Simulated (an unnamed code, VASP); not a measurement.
## Cross-check of ZnO (zincite) between VASP and the unnamed code

Wanted: the spread between two codes on one cell, functional and k mesh.

Main program and level: unnamed code; plane waves, with VASP 6.6.1 beside it; elastic constants at LDA.

## (1) Starting point

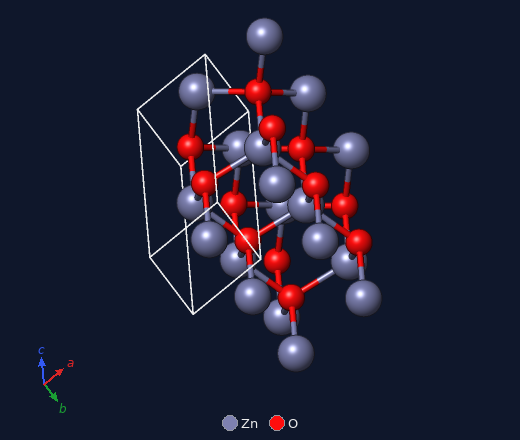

The cell as given, from a free direction (zinc blue, oxygen red). 2×3×1 cells are drawn. Some periodic images of atoms are drawn too.

## (2) VASP: elastic constants, LDA

Elastic constants are differences of stresses under small strains, so they test the stress and the mesh.

Lines of VASP's logs that name or quote its potential files are left out.

INCAR reads:

```
SYSTEM = ZnO
PREC = Accurate
ENCUT = 800
EDIFF = 1E-08
NELM = 100
ISMEAR = 0
SIGMA = 0.03
LREAL = .FALSE.
ALGO = Normal
GGA = CA
NBANDS = 24
LORBIT = 11
LWAVE = .FALSE.
LCHARG = .FALSE.
KPAR = 8
IBRION = 6
NFREE = 2
POTIM = 0.015
ISIF = 3
NSW = 1
```

POSCAR reads:

```
ZnO
1.0
    3.1949493353      0.0000000000      0.0000000000
   -1.5974746677      2.7669072882      0.0000000000
    0.0000000000      0.0000000000      5.1648390986
Zn O
2 2
Direct
    0.6666666667      0.3333333333      0.0002913901
    0.3333333333      0.6666666667      0.5002913901
    0.3333333333      0.6666666667      0.8787186099
    0.6666666667      0.3333333333      0.3787186099
```

KPOINTS reads:

```
Automatic mesh
0
Gamma
9 9 6
0 0 0
```

PAW data sets: Zn and O (LDA family, release 64).

Launch:

```
$ mpirun -np 8 vasp_std
```

Numbers of over 12 decimals in the logs are rounded to 6 here.

Log:

```text
[banner, memory and clock lines left out]
running    8 mpi-ranks, on    1 nodes
 distrk:  each k-point on    1 cores,    8 groups
 distr:  one band on    1 cores,    1 groups

 POSCAR found type information on POSCAR ZnO
 POSCAR found :  2 types and       4 ions
|                                                                             |
|           W    W    AA    RRRRR   N    N  II  N    N   GGGG   !!!           |
|           W    W   A  A   R    R  NN   N  II  NN   N  G    G  !!!           |
|           W    W  A    A  R    R  N N  N  II  N N  N  G       !!!           |
|           W WW W  AAAAAA  RRRRR   N  N N  II  N  N N  G  GGG   !            |
|           WW  WW  A    A  R   R   N   NN  II  N   NN  G    G                |
|           W    W  A    A  R    R  N    N  II  N    N   GGGG   !!!           |
|                                                                             |
|     For optimal performance we recommend to set                             |
|       NCORE = 2 up to number-of-cores-per-socket                            |
|     NCORE specifies how many cores store one orbital (NPAR=cpu/NCORE).      |
|     This setting can greatly improve the performance of VASP for DFT.       |
|     The default, NCORE=1 might be grossly inefficient on modern             |
|     multi-core architectures or massively parallel machines. Do your        |
|     Unfortunately you need to use the default for GW and RPA                |
|     calculations (for HF NCORE is supported but not extensively tested      |
|     yet).                                                                   |
|                                                                             |

 LDA part: xc-table for (Slater(with rela. corr.)+CA(PZ))
 , standard interpolation
 POSCAR, INCAR and KPOINTS ok, starting setup
 FFT: planning ... GRIDC
 FFT: planning ... GRID_SOFT
 FFT: planning ... GRID
 WAVECAR not read
 entering main loop
       N       E                     dE             d eps       ncg     rms          rms(c)
DAV:   1     0.338937629067E+03    0.33894E+03   -0.24028E+04  2328   0.295E+03
DAV:   2     0.112900469887E+02   -0.32765E+03   -0.30934E+03  2472   0.528E+02
DAV:   3    -0.235814701976E+02   -0.34872E+02   -0.34543E+02  2744   0.166E+02
DAV:   4    -0.242412612844E+02   -0.65979E+00   -0.65929E+00  2536   0.234E+01
DAV:   5    -0.242453049330E+02   -0.40436E-02   -0.40435E-02  2720   0.179E+00    0.154E+01
DAV:   6    -0.210976865852E+02    0.31476E+01   -0.82211E+00  3944   0.660E+01    0.989E+00
DAV:   7    -0.212349129300E+02   -0.13723E+00   -0.25279E+00  2424   0.177E+01    0.577E+00
DAV:   8    -0.212244066057E+02    0.10506E-01   -0.66042E-01  3088   0.770E+00    0.169E+00
DAV:   9    -0.211704735689E+02    0.53933E-01   -0.13015E-01  3544   0.722E+00    0.331E-01
DAV:  10    -0.211729239558E+02   -0.24504E-02   -0.41432E-02  2336   0.146E+00    0.109E-01
DAV:  11    -0.211728037725E+02    0.12018E-03   -0.70225E-04  2744   0.228E-01    0.228E-02
DAV:  12    -0.211728077359E+02   -0.39634E-05   -0.37005E-05  2784   0.137E-01    0.104E-02
DAV:  13    -0.211728094468E+02   -0.17110E-05   -0.54293E-06  3616   0.687E-02    0.123E-02
DAV:  14    -0.211728071719E+02    0.22749E-05   -0.39626E-06  3376   0.227E-02    0.307E-03
DAV:  15    -0.211728071497E+02    0.22249E-07   -0.88812E-07  2456   0.744E-03    0.115E-03
DAV:  16    -0.211728071363E+02    0.13350E-07   -0.40936E-08  2592   0.170E-03    0.520E-04
DAV:  17    -0.211728071324E+02    0.39554E-08   -0.64621E-09  1368   0.228E-03
   1 F= -.21172807E+02 E0= -.21172807E+02  d E =-.683165E-15
[... from here on, the cycles between the ionic steps are left out ...]
  13 F= -.21170889E+02 E0= -.21170889E+02  d E =-.179767E-14
  14 F= -.21171868E+02 E0= -.21171868E+02  d E =-.114640E-14
  15 F= -.21171868E+02 E0= -.21171868E+02  d E =-.115157E-14
  16 F= -.21171383E+02 E0= -.21171383E+02  d E =-.896656E-16
  17 F= -.21171433E+02 E0= -.21171433E+02  d E =-.103454E-13
  18 F= -.21171794E+02 E0= -.21171794E+02  d E =-.118201E-14
  19 F= -.21171794E+02 E0= -.21171794E+02  d E =-.118046E-14
  20 F= -.21171417E+02 E0= -.21171417E+02  d E =-.572885E-14
 Finite differences progress:
  Degree of freedom:  10/ 10
  Displacement:        1/  2
  Total:              19/ 20
 bond charge predicted
       N       E                     dE             d eps       ncg     rms          rms(c)
DAV:   1    -0.211636656527E+02    0.77511E-02   -0.42568E+00  2976   0.143E+01    0.477E-01
DAV:   2    -0.211718176536E+02   -0.81520E-02   -0.93897E-02  3408   0.345E+00    0.270E-01
DAV:   3    -0.211714552072E+02    0.36245E-03   -0.22120E-03  3392   0.611E-01    0.173E-01
DAV:   4    -0.211713588297E+02    0.96377E-04   -0.54552E-04  4608   0.641E-01    0.208E-02
DAV:   5    -0.211713685962E+02   -0.97665E-05   -0.21274E-04  3200   0.259E-01    0.230E-02
DAV:   6    -0.211713678688E+02    0.72734E-06   -0.10543E-05  3608   0.401E-02    0.914E-03
DAV:   7    -0.211713673875E+02    0.48136E-06   -0.23698E-06  4032   0.204E-02    0.243E-03
DAV:   8    -0.211713673848E+02    0.27230E-08   -0.41527E-07  3232   0.109E-02    0.807E-04
DAV:   9    -0.211713673857E+02   -0.91404E-09   -0.50657E-08  3400   0.279E-03
  21 F= -.21171367E+02 E0= -.21171367E+02  d E =-.458732E-16
 Finite differences progress:
  Degree of freedom:  10/ 10
  Displacement:        2/  2
  Total:              20/ 20
```

OUTCAR, selected parts (step 2):

```text
ion  position               nearest neighbor table
   1  0.667  0.333  0.000-   3 1.95   3 1.95   3 1.95   4 1.95
   2  0.333  0.667  0.500-   4 1.95   4 1.95   4 1.95   3 1.95
   3  0.333  0.667  0.879-   1 1.95   1 1.95   1 1.95   2 1.95
   4  0.667  0.333  0.379-   2 1.95   2 1.95   2 1.95   1 1.95

  LATTYP: Found a hexagonal cell.
 ALAT       =     3.1949493353
 C/A-ratio  =     1.6165636937

 Subroutine GETGRP returns: Found 12 space group operations
 (whereof  6 operations were pure point group operations)

The static configuration has the point symmetry C_3v.
 The point group associated with its full space group is C_6v.

 Found     48 irreducible k-points:

   k-points           NKPTS =     48   k-points in BZ     NKDIM =     48   number of bands    NBANDS=     24

   dimension x,y,z NGX =    30 NGY =   30 NGZ =   48
   dimension x,y,z NGXF=    60 NGYF=   60 NGZF=   96

   ENCUT  =  800.0 eV  58.80 Ry    7.67 a.u.   7.37  7.37 11.91*2*pi/ulx,y,z

   NELECT =      36.0000    total number of electrons

 k-points in reciprocal lattice and weights: Automatic mesh
   0.00000000  0.00000000  0.00000000       0.002
   0.11111111  0.00000000  0.00000000       0.012
   0.22222222 -0.00000000  0.00000000       0.012
   0.33333333 -0.00000000  0.00000000       0.012
   0.44444444 -0.00000000  0.00000000       0.012
   0.11111111  0.11111111  0.00000000       0.012
   0.22222222  0.11111111  0.00000000       0.025
   0.33333333  0.11111111  0.00000000       0.025
   0.44444444  0.11111111  0.00000000       0.012
[...]
0.33333333  0.22222222  0.50000000       0.025
   0.33333333  0.33333333  0.50000000       0.004

 average (electrostatic) potential at core
       1 -36.7577       2 -36.7278       3 -74.0924       4 -74.0880

 E-fermi :   1.4309

 k-point     1 :       0.0000    0.0000    0.0000
  band No.  band energies     occupation
    ...
     14       0.4056      2.00000
     15       0.4056      2.00000
     16       1.1807      2.00000
     17       1.2720      2.00000
     18       1.2720      2.00000
     19       2.0736      0.00000
     20       6.5519      0.00000
     21       9.4603      0.00000
     22      14.2093      0.00000
     23      14.2093      0.00000
    ...

 k-point     2 :       0.1111    0.0000    0.0000
  band No.  band energies     occupation
    ...
     14      -0.0588      2.00000
     15       0.2319      2.00000
     16       0.5702      2.00000
     17       1.0928      2.00000
     18       1.1804      2.00000
     19       2.9358      0.00000
     20       7.0733      0.00000
     21       9.4456      0.00000
     22      12.9910      0.00000
     23      14.3339      0.00000
    ...

 k-point     3 :       0.2222   -0.0000    0.0000
  band No.  band energies     occupation
    ...
     14      -1.0944      2.00000
     15      -0.2714      2.00000
     16      -0.2073      2.00000
     17       0.8194      2.00000
     18       0.9356      2.00000
     19       4.2188      0.00000
     20       8.1606      0.00000
     21       9.3783      0.00000
     22      11.2663      0.00000
     23      13.2450      0.00000
    ...

[...]
...
     14      -0.6754      2.00000
     15      -0.3619      2.00000
     16       0.1213      2.00000
     17       0.9175      2.00000
     18       0.9636      2.00000
     19       3.8834      0.00000
     20       7.8890      0.00000
     21       9.4213      0.00000
     22      11.7935      0.00000
     23      13.4222      0.00000
    ...

  Total       -0.0554506     -0.0554506      0.1831455      0.0000000      0.0000000     -0.0000000
  in kB       -1.9458150     -1.9458150      6.4267509      0.0000000      0.0000000     -0.0000000
  external PRESSURE =       0.8450403 kB  Pullay stress =       0.0000000 kB

  energy-cutoff  :      800.00
  volume of cell :       45.66
      direct lattice vectors                 reciprocal lattice vectors
     3.194949335  0.000000000  0.000000000     0.312994009  0.180707175  0.000000000
    -1.597474668  2.766907288  0.000000000     0.000000000  0.361414350  0.000000000
     0.000000000  0.000000000  5.164839099     0.000000000  0.000000000  0.193616874

 POSITION                                       TOTAL-FORCE (eV/Angst)
 -----------------------------------------------------------------------------------
      1.59747      0.92230      0.00150        -0.000000      0.000000     -0.027066
     -0.00000      1.84460      2.58392         0.000000     -0.000000     -0.089724
     -0.00000      1.84460      4.52344        -0.000000      0.000000      0.195880
      1.59747      0.92230      1.95602         0.000000     -0.000000     -0.079090
 -----------------------------------------------------------------------------------
    total drift:                                0.000000     -0.000000     -0.000323

  FREE ENERGIE OF THE ION-ELECTRON SYSTEM (eV)
  ---------------------------------------------------
  free  energy   TOTEN  =       -21.1713673857 eV

  energy  without entropy=      -21.1713673857  energy(sigma->0) =      -21.17136739

  SYMMETRIZED ELASTIC MODULI (kBar)
 Direction    XX          YY          ZZ          XY          YZ          ZX
 --------------------------------------------------------------------------------
 XX        3053.6685   1071.1504    758.0542     -0.0000     -0.0000      0.0000
 YY        1071.1504   3053.6685    758.0542     -0.0000      0.0000      0.0000
 ZZ         758.0542    758.0542   3364.7706     -0.0000      0.0000      0.0000
 XY          -0.0000     -0.0000     -0.0000    991.2591      0.0000      0.0000
 YZ           0.0000      0.0000      0.0000      0.0000    604.5553     -0.0000
 ZX           0.0000      0.0000      0.0000      0.0000     -0.0000    604.5553
 --------------------------------------------------------------------------------

 Eigenvectors and eigenvalues of the dynamical matrix
 ----------------------------------------------------

   1 f  =   16.654271 THz   104.641872 2PiTHz  555.526688 cm-1    68.876500 meV
             X         Y         Z           dx          dy          dz
      1.597475  0.922302  0.001505    -0.000000    0.000000   -0.096541
     -0.000000  1.844605  2.583925     0.000000   -0.000000    0.096541
     -0.000000  1.844605  4.538440     0.000000   -0.000000   -0.700485
      1.597475  0.922302  1.956021    -0.000000    0.000000    0.700485

   2 f  =   13.371097 THz    84.013081 2PiTHz  446.011791 cm-1    55.298389 meV
             X         Y         Z           dx          dy          dz
      1.597475  0.922302  0.001505    -0.141525    0.233080   -0.000000
     -0.000000  1.844605  2.583925     0.141525   -0.233080    0.000000
     -0.000000  1.844605  4.538440     0.338610   -0.557663   -0.000000
      1.597475  0.922302  1.956021    -0.338610    0.557663   -0.000000

   3 f  =   13.371097 THz    84.013081 2PiTHz  446.011791 cm-1    55.298389 meV
             X         Y         Z           dx          dy          dz
      1.597475  0.922302  0.001505     0.233080    0.141525   -0.000000
     -0.000000  1.844605  2.583925    -0.233080   -0.141525   -0.000000
     -0.000000  1.844605  4.538440    -0.557663   -0.338610    0.000000
      1.597475  0.922302  1.956021     0.557663    0.338610   -0.000000

   4 f  =   12.395572 THz    77.883675 2PiTHz  413.471774 cm-1    51.263943 meV
             X         Y         Z           dx          dy          dz
      1.597475  0.922302  0.001505     0.162707   -0.267967   -0.000000
     -0.000000  1.844605  2.583925     0.162707   -0.267967    0.000000
     -0.000000  1.844605  4.538440    -0.328955    0.541764   -0.000000
      1.597475  0.922302  1.956021    -0.328955    0.541764   -0.000000

   5 f  =   12.395572 THz    77.883675 2PiTHz  413.471774 cm-1    51.263943 meV
             X         Y         Z           dx          dy          dz
      1.597475  0.922302  0.001505    -0.267967   -0.162707   -0.000000
     -0.000000  1.844605  2.583925    -0.267967   -0.162707    0.000000
     -0.000000  1.844605  4.538440     0.541764    0.328955   -0.000000
      1.597475  0.922302  1.956021     0.541764    0.328955   -0.000000

   6 f  =   11.844382 THz    74.420445 2PiTHz  395.086046 cm-1    48.984405 meV
             X         Y         Z           dx          dy          dz
      1.597475  0.922302  0.001505    -0.000000    0.000000    0.313386
     -0.000000  1.844605  2.583925    -0.000000    0.000000    0.313386
     -0.000000  1.844605  4.538440     0.000000   -0.000000   -0.633868
      1.597475  0.922302  1.956021     0.000000   -0.000000   -0.633868

   7 f  =    7.865444 THz    49.420045 2PiTHz  262.362984 cm-1    32.528850 meV
             X         Y         Z           dx          dy          dz
      1.597475  0.922302  0.001505     0.000000    0.000000   -0.700485
     -0.000000  1.844605  2.583925    -0.000000    0.000000    0.700485
     -0.000000  1.844605  4.538440     0.000000   -0.000000    0.096541
      1.597475  0.922302  1.956021     0.000000   -0.000000   -0.096541

   8 f  =    2.683526 THz    16.861089 2PiTHz   89.512780 cm-1    11.098165 meV
             X         Y         Z           dx          dy          dz
      1.597475  0.922302  0.001505     0.338636   -0.557647    0.000000
     -0.000000  1.844605  2.583925    -0.338636    0.557647    0.000000
     -0.000000  1.844605  4.538440     0.141536   -0.233073    0.000000
      1.597475  0.922302  1.956021    -0.141536    0.233073    0.000000

   9 f  =    2.683526 THz    16.861089 2PiTHz   89.512780 cm-1    11.098165 meV
             X         Y         Z           dx          dy          dz
      1.597475  0.922302  0.001505    -0.557647   -0.338636    0.000000
     -0.000000  1.844605  2.583925     0.557647    0.338636    0.000000
     -0.000000  1.844605  4.538440    -0.233073   -0.141536    0.000000
      1.597475  0.922302  1.956021     0.233073    0.141536    0.000000

  10 f/i=    0.000376 THz     0.002360 2PiTHz    0.012531 cm-1     0.001554 meV
             X         Y         Z           dx          dy          dz
      1.597475  0.922302  0.001505     0.009732   -0.633739   -0.000000
     -0.000000  1.844605  2.583925     0.009732   -0.633739   -0.000000
     -0.000000  1.844605  4.538440     0.004813   -0.313460   -0.000000
      1.597475  0.922302  1.956021     0.004813   -0.313460   -0.000000

  11 f/i=    0.000376 THz     0.002360 2PiTHz    0.012531 cm-1     0.001554 meV
             X         Y         Z           dx          dy          dz
      1.597475  0.922302  0.001505    -0.633739   -0.009732    0.000000
     -0.000000  1.844605  2.583925    -0.633739   -0.009732    0.000000
     -0.000000  1.844605  4.538440    -0.313460   -0.004813    0.000000
      1.597475  0.922302  1.956021    -0.313460   -0.004813    0.000000

  12 f/i=    0.002425 THz     0.015235 2PiTHz    0.080883 cm-1     0.010028 meV
             X         Y         Z           dx          dy          dz
      1.597475  0.922302  0.001505     0.000000   -0.000000    0.633868
     -0.000000  1.844605  2.583925     0.000000   -0.000000    0.633868
     -0.000000  1.844605  4.538440     0.000000   -0.000000    0.313386
      1.597475  0.922302  1.956021     0.000000   -0.000000    0.313386

 ELASTIC MODULI CONTR FROM IONIC RELAXATION (kBar)
 Direction    XX          YY          ZZ          XY          YZ          ZX
 --------------------------------------------------------------------------------
 XX        -827.8907    326.2603    490.4491      0.0000     -0.0000     -0.0000
 YY         326.2603   -827.8907    490.4491      0.0000     -0.0000      0.0000
 ZZ         490.4491    490.4491   -959.0341     -0.0000     -0.0000     -0.0000
 XY           0.0000      0.0000     -0.0000   -577.0755     -0.0000     -0.0000
 YZ          -0.0000      0.0000     -0.0000     -0.0000   -222.5986      0.0000
 ZX          -0.0000      0.0000     -0.0000     -0.0000      0.0000   -222.5987
 --------------------------------------------------------------------------------

 TOTAL ELASTIC MODULI (kBar)
 Direction    XX          YY          ZZ          XY          YZ          ZX
 --------------------------------------------------------------------------------
 XX        2225.7778   1397.4107   1248.5033     -0.0000     -0.0000     -0.0000
 YY        1397.4107   2225.7778   1248.5033     -0.0000     -0.0000      0.0000
 ZZ        1248.5033   1248.5033   2405.7365     -0.0000     -0.0000     -0.0000
 XY          -0.0000     -0.0000     -0.0000    414.1836     -0.0000     -0.0000
 YZ          -0.0000      0.0000     -0.0000     -0.0000    381.9567     -0.0000
 ZX          -0.0000      0.0000     -0.0000     -0.0000     -0.0000    381.9566
 --------------------------------------------------------------------------------

 total charge
# of ion       s       p       d       tot
------------------------------------------
    1        0.479   0.539   9.918  10.935
    2        0.479   0.539   9.918  10.935
    3        1.532   3.462   0.000   4.994
    4        1.532   3.462   0.000   4.994
--------------------------------------------------
tot          4.022   8.001  19.835  31.859
```

(Part 1 of 2 ends here.)

[Lines on the potential files, build, host, timing and source positions are cut from VASP's logs without a mark.]

[Logs are printed without paths, hosts, clocks, repeated set-up lines and the standing remarks that a program may print on its own settings, such as how far it seeks lower states.]

[Hosts, paths, dates, database ids (printed as entryN), source tags and the programs' standing remarks are cut or masked in the printed files.]
